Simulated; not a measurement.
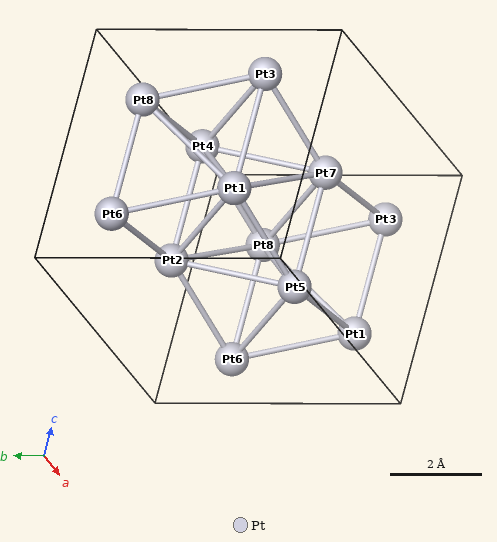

Figure 1. The structure as given in the input (ball-and-stick view of the cell of the calculation, seen at an oblique angle; atoms are numbered from 1 in the order of the input). An atom can appear more than once, as a periodic image.

## Single-point calculation of Pt

The run: single-point calculation of Pt (P6₃/mmc, 8 atoms in the cell). Method and program: DFT LDA, scalar-relativistic, plane waves, PAW, no spin polarisation.

The structure derives from a Materials Project entry. It belongs to a series of runs on one base structure; here: the relaxed cell repeated 4 times. Figures and captions count atoms from 1; the log counts them from 0 in places.

## Output
```
Engine: dft, x86_64-unknown-linux-gnu
Pseudopotentials: kind: paw
Pseudopotential: Pt, paw, valence charge 18, recommended cutoff 420 eV (normal), Pt.paw
Functional definition: SPW92
  exchange = slater_x
  correlation = pw_c
Crystal: 8 atoms, lattice volume = 118.836 Å³
Basis set: ecut = 420 eV, 2329 PW (Γ)
Bands: 87, of which v1, the nominal top of the filled ones, is band 72 counted from 1 (71 counted from 0)
Symmetry: 32 space group operations
Space group: P63/mmc (ITA 194), of the structure as read, at distance tolerance 4.9e-5 Å
k-points: 95 of 512
Non-local potential: Pt, projectors of the file, l = 0: 3, l = 1: 2, l = 2: 2, l = 3: 1
PAW form: soft (Blöchl's): semilocal exchange-correlation on the pseudo side does not see the compensation charge
PAW frozen core: Pt, regenerated for the run's functional, and the local potential with it (the file was generated under x = pbe(κ = 0.804, μ = 0.2195149727645171), c = pbe(β = 0.06672455060314922))
PAW one-centre angular grid: Pt, 590 points (default); XC on 64 Gauss nodes
Initial density: superposition of atomic densities (neutral atoms: chi_scale 0, normalization atom), corrected by the library's trained network
Initial wavefunctions: pseudopotential atomic-orbital guess
Functional: x = slater, c = lda
SCF iter   1: F=—  HF=-97959.468543 eV  |F-HF|=—  |Δ(HF+E_count)|=         —  Δρ=9.19e-3  dr2=4.29e-2  ethr=1.77e-3  ⟨swp⟩=5.0  Hψ=27604  notcnv=0  defer=191
preconditioner: auto → Kerker (q_TF=auto, 2.817 Å⁻¹)  [metal: Δε(μ)=0.008 eV  Ē_g=8.920 eV  σ=0.150 eV  W_gap=0.03  n_scr=46 (ndim 8)  ℏωp=30.5 eV  f_vac=0.000  D(μ)=13.70/eV (n_scr^D=182)]
SCF iter   2: F=—  HF=-97959.463733 eV  |F-HF|=—  |Δ(HF+E_count)|=   4.81e-3  Δρ=4.68e-3  dr2=1.09e-2  ethr=2.98e-5  ⟨swp⟩=1.9  Hψ=11158  notcnv=0  defer=191
SCF iter   3: F=—  HF=-97959.461119 eV  |F-HF|=—  |Δ(HF+E_count)|=   2.61e-3  Δρ=5.15e-4  dr2=1.44e-4  ethr=7.57e-6  ⟨swp⟩=2.0  Hψ=11085  notcnv=0  defer=191
SCF iter   4: F=—  HF=-97959.461123 eV  |F-HF|=—  |Δ(HF+E_count)|=   3.59e-6  Δρ=8.93e-5  dr2=8.14e-6  ethr=9.99e-8  ⟨swp⟩=2.4  Hψ=14282  notcnv=0  defer=191
SCF iter   5: F=—  HF=-97959.461084 eV  |F-HF|=—  |Δ(HF+E_count)|=   3.94e-5  Δρ=2.14e-5  dr2=2.92e-7  ethr=5.65e-9  ⟨swp⟩=2.3  Hψ=10479  notcnv=0  defer=191
SCF iter   6: F=-97959.461084 eV  HF=-97959.461084 eV  |F-HF|=4.80e-9  |Δ(HF+E_count)|=   6.54e-8  Δρ=4.52e-6  dr2=1.47e-8  ethr=6.94e-11  ⟨swp⟩=8.5  Hψ=31839  notcnv=0
SCF 1 converged in 6 iterations: F = -97959.461084 eV  dr2 = 1.47e-8
  greatest PAW one-centre occupation: 1.000 electrons in one spin orbital (limit 2), on the Pt atom at site 7 (counted from 0), in its partial waves of l = 0
SCF converged after 6 iterations
Free energy (F): -97959.461084 eV
Harris-Foulkes:  -97959.461084 eV  (|F-HF|=4.80e-9)
Internal energy: -97959.302720 eV  (E = F + TS)
E sigma→0 (E₀):  -97959.381902 eV
Entropy (-TS):   -0.158363 eV (-19.795 meV/atom)
Fermi energy:    23.487032 eV
--- Per-component energies (eV) ---
  E_band       = -1025.118515
  E_kinetic    = 5114.290139
  E_local      = -11607.813571  (includes V_loc(G=0)·N_el)
  E_nonlocal   = 1655.539380
  E_hartree    = 4299.400209
  E_xc         = -2086.630559
  E_vxc        = -2426.501653  (∫ρ·V_xc dr)
  E_paw        = -73421.656702  (= ΣΔE_a)
  E_vpaw       = -2359.426886  (= ΣTr[D̂ρ^β])
  E_aug_tail   = 0.001409  (compensation charges beyond the density's cutoff)
  E_ewald      = -21916.143983
  E_core_change = 3.710956  (= ΣΔE_core)
  E_smearing   = -0.158363  (= −TS)
  E_closure    = 0.000000  (closes the sum)
  Σ components = -97959.461084   (vs F -97959.461084, Δ=0.00e0)
--- Forces (eV/Å), atoms counted from 1 ---
  atom   1  Pt    -0.00546783    -0.00315685    -0.00000000
  atom   2  Pt    -0.00546783    -0.00315685    -0.00000000
  atom   3  Pt    -0.00546783    -0.00315685    -0.00000000
  atom   4  Pt    -0.00546783    -0.00315685    -0.00000000
  atom   5  Pt     0.00546783     0.00315685     0.00000000
  atom   6  Pt     0.00546783     0.00315685     0.00000000
  atom   7  Pt     0.00546783     0.00315685     0.00000000
  atom   8  Pt     0.00546783     0.00315685     0.00000000
  max |Σ_I F_I| component: 6.94e-18 eV/Å
--- Stress (GPa, compression-positive) ---
        0.552753       0.035567       0.000000
        0.035567       0.511684      -0.000000
       -0.000000      -0.000000      -0.640564
  P = ⅓ Tr σ = 0.1413 GPa (1.413 kbar)
--- Band table (eV; the first three rows and the last of 95) ---
  k-point 0: bands = ["-75.1705", "-75.1438", "-75.1301", "-75.1257", "-75.1257", "-75.1257", "-75.1257", "-75.1214", "-29.5949", "-29.5913", "-29.5913", "-29.5913", "-29.5913", "-29.5383", "-29.4099", "-29.2573", "-29.2147", "-29.2147", "-29.2147", "-29.2147", "-29.2066", "-29.1725", "-29.1253", "-29.1248", "-29.1123", "-29.1123", "-29.1123", "-29.1123", "-29.0737", "-29.0732", "-29.0687", "-28.9854", "13.0381", "15.7691", "16.3027", "16.3027", "16.3027", "16.3027", "16.4222", "16.5377", "17.2033", "17.7451", "17.7451", "17.7451", "17.7451", "19.1332", "19.6901", "19.6903", "19.7658", "19.9855", "20.1062", "20.1063", "20.2290", "20.5352", "21.4518", "21.4521", "21.4564", "21.4564", "21.4564", "21.4564", "22.4632", "22.4632", "22.4632", "22.4632", "22.4853", "23.2448", "23.2451", "23.5244", "23.8066", "23.9406", "23.9406", "23.9406", "23.9406", "24.0397", "25.1454", "25.1454", "25.1454", "25.1454", "25.8523", "27.4030", "28.5686", "30.3293", "30.3293", "30.3293", "30.3293", "31.0102", "32.6094"]
  k-point 1: bands = ["-75.1690", "-75.1428", "-75.1320", "-75.1257", "-75.1257", "-75.1257", "-75.1257", "-75.1219", "-29.5815", "-29.5815", "-29.5815", "-29.5815", "-29.5772", "-29.5213", "-29.4039", "-29.2525", "-29.2273", "-29.2273", "-29.2273", "-29.2273", "-29.2192", "-29.1687", "-29.1428", "-29.1305", "-29.1099", "-29.1099", "-29.1099", "-29.1099", "-29.0916", "-29.0773", "-29.0607", "-28.9868", "13.1891", "15.9092", "16.4187", "16.4187", "16.4187", "16.4187", "16.4204", "16.5707", "17.2983", "17.8151", "17.8151", "17.8151", "17.8151", "19.1169", "19.6833", "19.8092", "19.8231", "19.9476", "20.0285", "20.0288", "20.2196", "20.4998", "21.1831", "21.1831", "21.1831", "21.1831", "21.2564", "21.3726", "21.7202", "22.3771", "22.3771", "22.3771", "22.3771", "23.2772", "23.5245", "23.5862", "23.5862", "23.5862", "23.5862", "23.5992", "23.8140", "24.2270", "24.6085", "25.5673", "25.5673", "25.5673", "25.5673", "28.5499", "28.8241", "30.1935", "30.5851", "30.5851", "30.5851", "30.5851", "32.2114"]
  k-point 2: bands = ["-75.1650", "-75.1401", "-75.1369", "-75.1257", "-75.1257", "-75.1257", "-75.1257", "-75.1238", "-29.5548", "-29.5548", "-29.5548", "-29.5548", "-29.5266", "-29.4725", "-29.3867", "-29.2594", "-29.2594", "-29.2594", "-29.2594", "-29.2496", "-29.2386", "-29.1941", "-29.1577", "-29.1454", "-29.1438", "-29.1055", "-29.1055", "-29.1055", "-29.1055", "-29.0877", "-29.0433", "-28.9911", "13.6265", "16.2754", "16.2960", "16.7254", "16.7371", "16.7371", "16.7371", "16.7371", "17.5814", "18.0189", "18.0189", "18.0189", "18.0189", "18.9865", "19.4618", "19.6883", "19.9375", "19.9901", "20.1556", "20.1587", "20.1740", "20.4084", "20.5517", "20.5991", "20.5991", "20.5991", "20.5991", "21.1661", "21.2769", "21.7734", "21.7734", "21.7734", "21.7734", "23.0313", "23.1011", "23.2410", "23.3509", "23.4556", "23.4556", "23.4556", "23.4556", "23.5223", "25.5975", "26.1109", "26.1109", "26.1109", "26.1109", "28.4971", "28.9777", "31.2206", "31.2819", "31.2819", "31.2819", "31.2819", "31.3248"]
  k-point 94: bands = ["-75.1415", "-75.1415", "-75.1415", "-75.1415", "-75.1302", "-75.1302", "-75.1213", "-75.1213", "-29.4969", "-29.4969", "-29.4741", "-29.4741", "-29.3656", "-29.3656", "-29.3656", "-29.3656", "-29.3250", "-29.3250", "-29.2727", "-29.2727", "-29.2077", "-29.2077", "-29.1576", "-29.1576", "-29.1576", "-29.1576", "-29.1385", "-29.1385", "-29.1385", "-29.1385", "-29.0675", "-29.0675", "16.4440", "16.4440", "16.4440", "16.4440", "17.5544", "17.5544", "17.6029", "17.6029", "18.1602", "18.1602", "18.3070", "18.3070", "18.3152", "18.3152", "18.3152", "18.3152", "19.3200", "19.3200", "19.6273", "19.6273", "19.6273", "19.6273", "20.0995", "20.0995", "20.1209", "20.1209", "21.0656", "21.0656", "21.0656", "21.0656", "21.6620", "21.6620", "22.4850", "22.4850", "22.4850", "22.4850", "22.9548", "22.9548", "23.1438", "23.1438", "23.1438", "23.1438", "23.4501", "23.4501", "25.6978", "25.6978", "30.0153", "30.0153", "31.4645", "31.4645", "31.9058", "31.9058", "33.2637", "33.2637", "36.0917"]
```

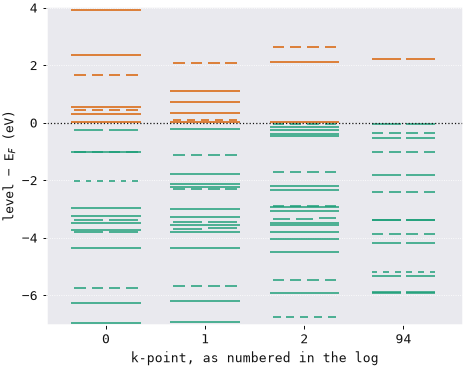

Figure 2. Kohn–Sham levels near the Fermi level (dotted) at the few k-points that the log prints; levels within 0.02 eV of each other stand side by side. The system is metallic on the full mesh.

This output came from the following input.

## The input
```yaml
crystal:
  lattice:
    - [1.3539790985, -2.3451605909, 4.6781625702]
    - [1.3539790985, -2.3451605909, -4.6781625702]
    - [2.7079581969, 4.6903211818, 0.0]
  atoms:
    - { symbol: Pt, position: [0.0416666667, 0.2916666667, 0.3333333333] }
    - { symbol: Pt, position: [0.5416666667, 0.7916666667, 0.3333333333] }
    - { symbol: Pt, position: [0.0416666667, 0.2916666667, 0.8333333333] }
    - { symbol: Pt, position: [0.5416666667, 0.7916666667, 0.8333333333] }
    - { symbol: Pt, position: [0.4583333333, 0.2083333333, 0.1666666667] }
    - { symbol: Pt, position: [0.9583333333, 0.7083333333, 0.1666666667] }
    - { symbol: Pt, position: [0.4583333333, 0.2083333333, 0.6666666667] }
    - { symbol: Pt, position: [0.9583333333, 0.7083333333, 0.6666666667] }
basis:
  ecutwfc: 420
kpoints:
  mp_grid: { grid: [8, 8, 8] }
hamiltonian:
  xc: lda
scf:
  occupations: { method: gaussian, width: 0.15 }
output:
  forces: true
  stress: true
  eigenvalues: true
```

Launch command:
```bash
dft run input.yaml --threads 2 --pin off --max-ram 5120MiB --backend cpu --events-out ev --progress --plain --runs-dir out
```

## Key numbers

| quantity | value |
| --- | --- |
| outcome | converged |
| space group (tolerance 0.01 Å) | P6₃/mmc (194) |
| electrons treated | 144 |
| free energy | −97959.4611 eV |
| Fermi energy | 23.487 eV |
| gap on the k-point mesh | none (metallic) |
| pressure | 0.14 GPa |
| largest force (length of the vector) | 0.006 eV/Å |
| hardware | 2 threads of Intel Xeon @ 2.50GHz (Skylake/Cascade Lake), 96 GiB of memory available, shared host |
| wall time | 20 s (CPU time 40 s) |
| peak memory | 0.93 GiB |

Spin–orbit coupling is left out, which matters for Pt.
